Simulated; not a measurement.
# H_i (bond centre, by F) in LiF (Fm-3m), charge −1, part 2 of 2

Wanted: the geometry of H_i (bond centre, by F) at charge −1 in LiF (Fm-3m), and the states that it brings. We take a cell of 54 host atoms with 1 H put in.

Plane-wave PAW DFT, PBEsol and HSE06; relaxation and single points of a defect supercell at fixed charge in a uniform background.

So far: Starting point; Relaxing the atoms, PBEsol.

## (3) Relaxing the atoms, HSE06

Level of this step: plane-wave PAW DFT, HSE06; relaxation of all atoms of a supercell at fixed charge in a uniform background; PAW set soft_1.

A change of functional changes the forces, most of all where a carrier localises, so the structure is relaxed again under HSE06.

The sampling is now the zone centre alone.

File qm1.hrelax/input.yaml:

```yaml
crystal:
  checkpoint: "../qm1.relax.run"
  host: checkpoint
total_charge: -1
basis:
  ecutwfc: 420
  xc_grid: 2
hamiltonian:
  xc: hse06
  pseudopotentials: { kind: paw, paw: { folder: soft_1 } }
kpoints:
  mp_grid: { grid: [1, 1, 1] }
scf:
  occupations: { method: fixed }
  max_iter: 100
output:
  forces: true
  charged_corrections:
    epsilon: 2.09
    static_epsilon: 9.46
    defect_position: [0.416667, 0.583333, 0.583333]
relax:
  f_tol: 0.03
  max_steps: 40
  escape_saddle: false
checkpoint:
  read: "../qm1.relax.run"
  write: "../qm1.hrelax.run"
  compress: false
  write_wavefunctions: true
  write_every: 100000
```

On the command line:

```bash
dft run input.yaml --threads 4 --pin off --max-ram 14131MiB --backend cpu --events-out ev --progress --plain --runs-dir out
```

Numbers of over 12 decimals in the logs are rounded to 6 here.

Output:

```text
[...]
Warning: checkpoint.read: hamiltonian.xc differs: saved pbesol, current hse06; the SCF iterates under this deck's functional from the saved state
crystal.checkpoint: the structure is that of <dir>, a `relax` run, at its step 13: its result, under pbesol at a charge of -1 e; 55 atoms read, 0 with a starting moment; this deck's functional is hse06; crystal.structure_sha256 for this input is
exact exchange: scf.exx.singularity resolves to wigner_seitz, which cuts the screened interaction at the faces of the exchange supercell's Wigner-Seitz cell, so that each pair interacts once, at the shortest of its separations (the periodic images that this [...]
[...]
davidson cushion auto → on  (no smearing: the cushion is to keep the highest requested band from converging to the state above it; pin scf.eigensolver.cushion to override)
Crystal: 55 atoms, lattice volume = 434.138 Å³
Basis set: ecut = 420 eV, 8441 PW (Γ), exchange–correlation on 120×120×120 points (8 copies of the dense FFT grid, shifted against one another)
Bands: 191, of which v1, the nominal top of the filled ones, is band 136 counted from 1 (135 counted from 0)
Symmetry: 1 space group operations
[...]
k-points: 1
[...]
iter 1 solved again at ethr=2.22e-4 eV; its pass at ethr=1.00e-1 eV (dr2=6.05e-1 eV) is discarded
[...]
SCF iter   7: F=-27441.893397 eV  HF=-27441.893397 eV  |F-HF|=4.61e-8  |Δ(HF+E_count)|=   4.79e-7  Δρ=3.08e-6  dr2=1.61e-8  ethr=1.40e-10  ⟨swp⟩=4.0  Hψ=570  notcnv=0
SCF 1 converged in 7 iterations: F = -27441.893397 eV  dr2 = 1.61e-8
[...]
Exchange kernel: α = 0.2500, screened, ω = 0.2079 Å⁻¹, Wigner–Seitz truncation, v(0) = 756.1773 eV·Å³, q-mesh 1×1×1, nearest image of the exchange supercell L = 8.50 Å, pair-density grid 36×36×36, without the augmentation charges, whose exchange is taken in [...]
Frozen-core exchange: fock
[...]
SCF iter   7: F=-27440.847789 eV  HF=-27440.847830 eV  |F-HF|=4.14e-5  |Δ(HF+E_count)|=   6.98e-5  Δρ=2.24e-5  dr2=4.78e-6  ethr=4.59e-9  ⟨swp⟩=4.0  Hψ=696  notcnv=0
SCF 2 stopped early in 7 iterations: F = -27440.847789 eV  dr2 = 4.78e-6
  Residual-converged pass: ⟨swp⟩=3.0  Hψ=369  notcnv=0  max |occ|·‖R‖ = 5.8e-6 eV (tolerance 6.7e-6 eV)  dr2=4.78e-6  dr2_onsite=1.15e-7  max |Δocc| = 0.0e0
hybrid outer 1: dexx = +6.421e-2 eV, tail = 1.18e-4 eV
SCF iter   1: F=—  HF=-27440.849567 eV  |F-HF|=—  |Δ(HF+E_count)|=         —  Δρ=5.31e-5  dr2=8.37e-6  ethr=2.18e-7  ⟨swp⟩=3.0  Hψ=505  notcnv=0
[...]
SCF iter   4: F=-27440.849566 eV  HF=-27440.849566 eV  |F-HF|=5.49e-10  |Δ(HF+E_count)|=   1.99e-8  Δρ=7.63e-7  dr2=1.26e-9  ethr=4.06e-11  ⟨swp⟩=3.0  Hψ=509  notcnv=0
SCF 3 converged in 4 iterations: F = -27440.849566 eV  dr2 = 1.26e-9
[...]
hybrid outer 2: dexx = +1.273e-6 eV, tail = 3.27e-8 eV, Δε = 6.40e-4 eV (about 1.09e-5 eV left of the loop's levels), ΔF = 1.00e-3 eV/Å (tail 1.90e-4)
relax step   1: F+E_penalty+E_count = -27440.84956640 eV  Δ(F+E_penalty+E_count) = +0.000e0 eV  max|allowed force component| = 4.365e-2 eV/Å  Δτ_max = 0.0000 Å  (18 SCF iters, accepted)
[...]
SCF iter   6: F=-27440.850853 eV  HF=-27440.850853 eV  |F-HF|=4.48e-7  |Δ(HF+E_count)|=   1.33e-6  Δρ=6.61e-6  dr2=2.94e-7  ethr=2.03e-9  ⟨swp⟩=4.0  Hψ=507  notcnv=0
SCF 4 stopped early in 6 iterations: F = -27440.850853 eV  dr2 = 2.94e-7
[...]
hybrid outer 1: dexx = +5.534e-3 eV, tail = 7.57e-6 eV
SCF iter   1: F=—  HF=-27440.850673 eV  |F-HF|=—  |Δ(HF+E_count)|=         —  Δρ=1.21e-5  dr2=6.46e-7  ethr=1.39e-8  ⟨swp⟩=3.0  Hψ=450  notcnv=0
SCF iter   2: F=-27440.850673 eV  HF=-27440.850673 eV  |F-HF|=1.31e-10  |Δ(HF+E_count)|=   2.20e-7  Δρ=5.23e-6  dr2=4.74e-8  ethr=2.14e-10  ⟨swp⟩=5.0  Hψ=560  notcnv=0
SCF 5 converged in 2 iterations: F = -27440.850673 eV  dr2 = 4.74e-8
[...]
relax step   2: F+E_penalty+E_count = -27440.85067334 eV  Δ(F+E_penalty+E_count) = -1.107e-3 eV  max|allowed force component| = 2.250e-2 eV/Å  Δτ_max = 0.0038 Å  (8 SCF iters, accepted)
hybrid SCF converged: 2 outer / 8 inner (+0 warm-up), last move |dexx| = 1.25e-7 eV, tail = 9.92e-8 eV
Stability not checked: this state was not tested for a lower state beside it, because the functional holds exact exchange (a hybrid, or Hartree-Fock), whose exchange loop this test does not read (fock_operator; see scf.lower_state_search)
Free energy (F): -27440.850673 eV
[...]
Internal energy: -27440.850673 eV  (E = F + TS)
E sigma→0 (E₀):  -27440.850673 eV
Fermi energy:    4.710738 eV
[...]
--- Forces (eV/Å), atoms counted from 1 ---
  atom   1  Li    -0.00149500    -0.00182503    -0.00139595
  atom   2  F      0.00187432     0.00226873     0.00238443
  [... 9 atoms left out ...]
  atom  12  F      0.00026610    -0.00172373    -0.00238437
  [... 3 atoms left out ...]
  atom  16  F     -0.00011303    -0.00248723    -0.00165810
  [... 11 atoms left out ...]
  atom  28  F     -0.01076441    -0.01412853    -0.01258686
  atom  29  Li    -0.00783383    -0.00809151     0.01778383
  atom  30  F      0.01443135     0.01253728    -0.00677734
  [... 2 atoms left out ...]
  atom  33  Li    -0.00732138     0.01775213    -0.00820342
  [... 1 atom left out ...]
  atom  35  Li    -0.00774388     0.00634925     0.00672513
  [... 11 atoms left out ...]
  atom  47  Li     0.00489154    -0.00385717     0.00536831
  [... 3 atoms left out ...]
  atom  51  Li     0.00549663     0.00592227    -0.00478455
  [... 3 atoms left out ...]
  atom  55  H      0.00174478     0.00121202     0.00154176
  max |Σ_I F_I| component: 9.77e-4 eV/Å
--- Charged-cell corrections in eV (Makov–Payne, q = -1.000 e, ε = 9.460) ---
[...]
E_corr1          = +0.290309  (monopole, q²α_M/2εL)
[...]
--- Band table (eV) ---
[...]
guard bands above this table: 18 of the run's 191 bands. The solve was not asked for them (output.publish_guard_bands: true or output.eigenvalues: true publishes all)
--- Relaxed structure (2 steps of the walk, 2 accepted, 0 SCFs on fresh bases) ---
  F+E_penalty+E_count = -27440.85067334 eV   max|allowed force component| = 2.250e-2 eV/Å
  atoms:
    - { symbol: Li, position: [-0.003212, -0.000151, -0.001691] }
    - { symbol: F, position: [0.163685, 0.166738, 0.165204] }
    [... 9 atoms left out ...]
    - { symbol: F, position: [0.163012, 0.500184, 0.833129] }
    [... 3 atoms left out ...]
    - { symbol: F, position: [0.163074, 0.834641, 0.498648] }
    [... 11 atoms left out ...]
    - { symbol: F, position: [0.479700, 0.481743, 0.480438] }
    - { symbol: Li, position: [0.330123, 0.333143, 0.663219] }
    - { symbol: F, position: [0.478907, 0.481840, 0.887977] }
    [... 2 atoms left out ...]
    - { symbol: Li, position: [0.330203, 0.664652, 0.331687] }
    [... 1 atom left out ...]
    - { symbol: Li, position: [0.339454, 0.664633, 0.663100] }
    [... 11 atoms left out ...]
    - { symbol: Li, position: [0.660254, 0.344623, 0.662105] }
    [... 3 atoms left out ...]
    - { symbol: Li, position: [0.660446, 0.663981, 0.342600] }
    [... 3 atoms left out ...]
    - { symbol: H, position: [0.579515, 0.584889, 0.582821] }
```

It took 40 s on 4 threads of Arm Neoverse V2, shared host; peak memory 0.96 GiB; 2.3 min of CPU time.

Hardly anything moved in the relaxation; the energy changed by under 0.2 meV an atom.

The largest force component ends at 0.0225 eV/Å, within the tolerance of 0.03 eV/Å. The energy fell by 0.00 eV.

Neighbours of H55 at the end:

| atom | distance (Å) |
| --- | --- |
| Li35 | 1.666 |
| Li53 | 1.666 |
| Li51 | 1.667 |
| Li47 | 1.667 |
| F34 | 2.117 |
| F30 | 2.118 |
| F28 | 2.119 |
| F46 | 2.122 |

## (4) Single point

This run also reports how far each state near the gap is spread.

File qm1.hyb/input.yaml:

```yaml
crystal:
  checkpoint: "../qm1.hrelax.run"
  host: checkpoint
total_charge: -1
basis:
  ecutwfc: 420
  xc_grid: 2
hamiltonian:
  xc: hse06
  pseudopotentials: { kind: paw, paw: { folder: soft_1 } }
kpoints:
  mp_grid: { grid: [1, 1, 1] }
scf:
  occupations: { method: fixed }
  max_iter: 100
output:
  forces: true
  charged_corrections:
    epsilon: 2.09
    static_epsilon: 9.46
    defect_position: [0.416667, 0.583333, 0.583333]
  eigenvalues: true
  eigenstates: { localisation: true }
  populations: true
checkpoint:
  read: "../qm1.hrelax.run"
  write: "../qm1.hyb.run"
  compress: false
  write_wavefunctions: false
  write_every: 100000
```

Output:

```text
[...]
Crystal: 55 atoms, lattice volume = 434.138 Å³
Basis set: ecut = 420 eV, 8441 PW (Γ), exchange–correlation on 120×120×120 points (8 copies of the dense FFT grid, shifted against one another)
Bands: 191, of which v1, the nominal top of the filled ones, is band 136 counted from 1 (135 counted from 0)
Symmetry: 1 space group operations
[...]
k-points: 1
[...]
Stability of the state it starts from, as read at its close in the unpolarized treatment: not read, because the functional holds exact exchange (a hybrid, or Hartree-Fock), whose exchange loop this test does not read (fock_operator)
[...]
Frozen-core exchange: fock
[...]
SCF iter   2: F=-27440.850673 eV  HF=-27440.850673 eV  |F-HF|=1.61e-9  |Δ(HF+E_count)|=  2.62e-10  Δρ=2.64e-6  dr2=8.11e-9  ethr=1.32e-11  ⟨swp⟩=3.0  Hψ=468  notcnv=0
SCF 1 converged in 2 iterations: F = -27440.850673 eV  dr2 = 8.11e-9
[...]
[... 3 atoms left out ...]
  atom  51  Li     0.00547538     0.00590665    -0.00477554
  [... 3 atoms left out ...]
  atom  55  H      0.00169111     0.00118577     0.00150815
  max |Σ_I F_I| component: 6.75e-5 eV/Å
--- Charged-cell corrections in eV (Makov–Payne, q = -1.000 e, ε = 2.090 of the electrons, 9.460 with the ions) ---
[...]
E_corr1          = +1.314032  (monopole, q²α_M/2εL)
  F Makov-Payne    = n/a  (the rows are of the electrons' constant alone; dft place-levels tells what screens the charge)
[...]
--- Band table (eV) ---
[...]
--- Löwdin populations: 55 sites ---
  site symbol       q [e]
     0     Li      2.2111
     1      F      7.7439
  [... 9 atoms left out ...]
    11      F      7.7442
  [... 3 atoms left out ...]
    15      F      7.7442
  [... 11 atoms left out ...]
    27      F      7.7589
    28     Li      2.2118
    29      F      7.7590
  [... 2 atoms left out ...]
    32     Li      2.2117
  [... 1 atom left out ...]
    34     Li      2.2352
  [... 11 atoms left out ...]
    46     Li      2.2350
  [... 3 atoms left out ...]
    50     Li      2.2350
  [... 3 atoms left out ...]
    54      H      1.6703
  spilling = 0.005001 (of n_electrons = 272.000000)
[key lines of the parts left out:]
Free energy (F): -27440.850673 eV
Fermi energy:    4.710758 eV
```

Elapsed: 19 s, on 4 threads; peak memory 0.96 GiB.

In the SCF lines HF is the Harris–Foulkes energy and dr2 the Hartree energy of the density residual, in eV; the loop may stop once dr2 is under the threshold and the program's other checks hold. Hψ counts applications of the Hamiltonian.

States next to the filling edge at the first k-point, on the run's own zero (eigenstates.tsv). The participation number counts the atoms that a state is spread over, of 55; bands count from 0.

```csv
spin,band,energy (eV),occupation,participation,largest share on,share
both,130,-0.435,2.00,9.9,F46,0.17
both,131,-0.431,2.00,8.5,F34,0.19
both,132,-0.163,2.00,6.4,F46,0.30
both,133,-0.153,2.00,7.5,F30,0.23
both,134,-0.147,2.00,6.0,F34,0.32
both,135,4.711,2.00,2.8,H55,0.58
both,136,10.986,0.00,49.3,F14,0.03
both,137,12.309,0.00,39.8,F16,0.04
both,138,12.312,0.00,41.8,F30,0.04
both,139,12.313,0.00,35.9,F40,0.05
both,140,12.469,0.00,40.3,F54,0.07
```

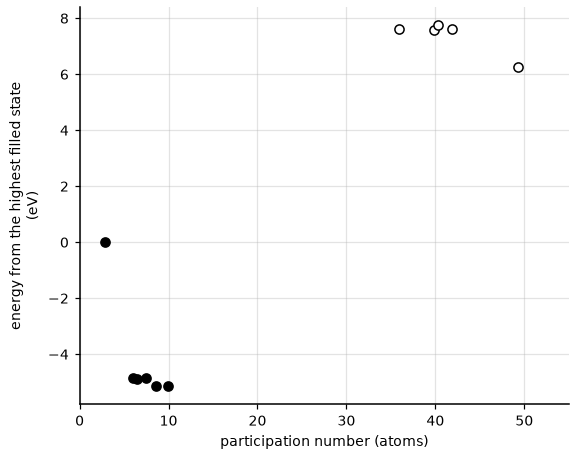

States next to the filling edge at the first k-point: energy against spread. Filled marks are occupied, open marks empty.

Under HSE06 at the zone centre alone, the highest filled state is spread over 3 of 55 atoms, and the lowest empty one, 6.28 eV above it, is spread over 49 of 55 atoms.

Löwdin populations of the atoms near the centre, and their excess over far atoms of the same element, which can also hold differences between inequivalent host sites (the log counts sites from 0):

```
atom  distance from the centre (Å)  electrons  excess
Li35                          0.97      2.235   0.024
 F28                          1.27      7.759   0.014
 H55                          1.39      1.670       -
Li47                          2.16      2.235   0.024
Li51                          2.17      2.235   0.024
 F12                          2.26      7.744  -0.001
 F16                          2.27      7.744  -0.001
Li29                          2.27      2.212   0.000
```

## (5) Single point

The energy is taken again at one point at (¼, ¼, ¼), on the same structure.

The sampling is now one point at (¼, ¼, ¼).

qm1.hybq/input.yaml, as its differences from qm1.hyb/input.yaml of step 4:

```diff
@@ -11,3 +11,3 @@
 kpoints:
-  mp_grid: { grid: [1, 1, 1] }
+  mp_grid: { grid: [1, 1, 1], shift: [0.25, 0.25, 0.25] }
 scf:
@@ -22,7 +22,5 @@
   eigenvalues: true
-  eigenstates: { localisation: true }
-  populations: true
 checkpoint:
   read: "../qm1.hrelax.run"
-  write: "../qm1.hyb.run"
+  write: "../qm1.hybq.run"
   compress: false
```

Output:

```text
[...]
Warning: kpoints.mp_grid.shift: disabling space-group detection — at a shift other than 0 and half a step a hybrid functional's run that is held to the crystal's symmetry can end above its lowest state, and by default nothing tells of it, so the full k-mesh [...]
[...]
Crystal: 55 atoms, lattice volume = 434.138 Å³
Basis set: ecut = 420 eV, 8441 PW (Γ), exchange–correlation on 120×120×120 points (8 copies of the dense FFT grid, shifted against one another)
Bands: 191, of which v1, the nominal top of the filled ones, is band 136 counted from 1 (135 counted from 0)
Symmetry: 1 space group operations
k-points: 1
[...]
SCF iter   4: F=-27442.132305 eV  HF=-27442.132621 eV  |F-HF|=3.17e-4  |Δ(HF+E_count)|=   1.31e-3  Δρ=7.15e-4  dr2=1.13e-3  ethr=3.02e-6  ⟨swp⟩=3.0  Hψ=422  notcnv=0
SCF 1 stopped early in 4 iterations: F = -27442.132305 eV  dr2 = 1.13e-3
[...]
Frozen-core exchange: fock
[...]
Fermi energy:    4.749147 eV
[...]
--- Forces (eV/Å), atoms counted from 1 ---
  atom   1  Li    -0.00143534    -0.00174435    -0.00131676
  atom   2  F      0.00173402     0.00213828     0.00223609
  [... 9 atoms left out ...]
  atom  12  F      0.00228394    -0.00199212    -0.00576905
  [... 3 atoms left out ...]
  atom  16  F      0.00195045    -0.00587500    -0.00195012
  [... 11 atoms left out ...]
  atom  28  F     -0.01684168    -0.02073063    -0.01906747
  atom  29  Li    -0.00768190    -0.00791728     0.01982071
  atom  30  F      0.00430064     0.00237357    -0.00599210
  [... 2 atoms left out ...]
  atom  33  Li    -0.00715990     0.01978424    -0.00802637
  [... 1 atom left out ...]
  atom  35  Li    -0.01395715     0.01232319     0.01270314
  [... 11 atoms left out ...]
  atom  47  Li     0.01081718    -0.00987775     0.01129301
  [... 3 atoms left out ...]
  atom  51  Li     0.01142617     0.01186056    -0.01084754
  [... 3 atoms left out ...]
  atom  55  H      0.01425234     0.01403308     0.01428109
  max |Σ_I F_I| component: 5.25e-5 eV/Å
[...]
E_corr1          = +1.314032  (monopole, q²α_M/2εL)
[...]
--- Band table (eV) ---
[...]
[key lines of the parts left out:]
Free energy (F): -27441.052731 eV
```

The job ended after 56 s (4 threads; peak memory 1.1 GiB; 3.3 min of CPU time).

Under HSE06 at one point at (¼, ¼, ¼) the largest force component on this structure is 0.02 eV/Å. Filled and empty levels lie 6.43 eV apart.

From the caveats of place-levels on the HSE06 run of this state at one point at (¼, ¼, ¼), each cut to its opening words:

- charge −1: how wide its charge is, is not read beside other atoms or cores, and a band state would take no correction
- charge −1: its alignment with the host at atomic sites is doubtful: the cell is too small to show whether the defect's potential has decayed: take a larger one

## (6) Summary of results

```
charge                                                                 : −1
total moment                                                           : none, the run has no spin polarisation
energy gained in the first finished relaxation of this state as set up : 8.54 eV, from the start as set up
largest displacement from the places given at the start (HSE06)        : 1.41 Å, counted against the far atoms
neighbours of H55 (HSE06)                                              : Li 1.67, Li 1.67, Li 1.67, Li 1.67, F 2.12, F 2.12, F 2.12, F 2.12 Å
correction by place-levels, image charge and alignment (HSE06)         : 0.29 eV
highest filled state at the first k-point                              : spread over 3 of 55 atoms
lowest empty state at the first k-point                                : 6.28 eV above it, spread over 49 of 55 atoms
```

**Reading.** At charge −1 the cell relaxes by 8.54 eV from its start (a figure that depends in part on that start) in its first finished relaxation; after the last one (HSE06) atoms stand up to 1.41 Å from the places given at the start; at the first k-point the highest filled state is spread over 3 of 55 atoms and the lowest empty one lies 6.28 eV above it. place-levels (HSE06) holds charge −1 at 0 μB, and puts (0/−1) at 6.86 eV (no change of the lowest state) above the valence top, with a gap of 11.55 eV. The energy fell by 8.544 eV from the randomly displaced start; against the sites as typed, H55 ends farthest off, by 1.39 Å, once the mean shift is taken out. H55 ends 1.39 Å from where it was put, so the defect's name tells the start alone. What this leaves open: one k-point off the zone centre stands for the whole zone; the images are only 8.5 Å apart.

[Logs are printed without paths, hosts, clocks, repeated set-up lines and the standing remarks that a program may print on its own settings, such as how far it seeks lower states.]

[Hosts, paths, dates, database ids (printed as entryN), source tags and the programs' standing remarks are cut or masked in the printed files.]

[A defect's name tells the site on which it was built; relaxed atoms can leave that site.]

[For some hosts the program warned that the k-mesh of the response run may be too coarse for force constants and the static dielectric constant; such warnings are not shown here.]
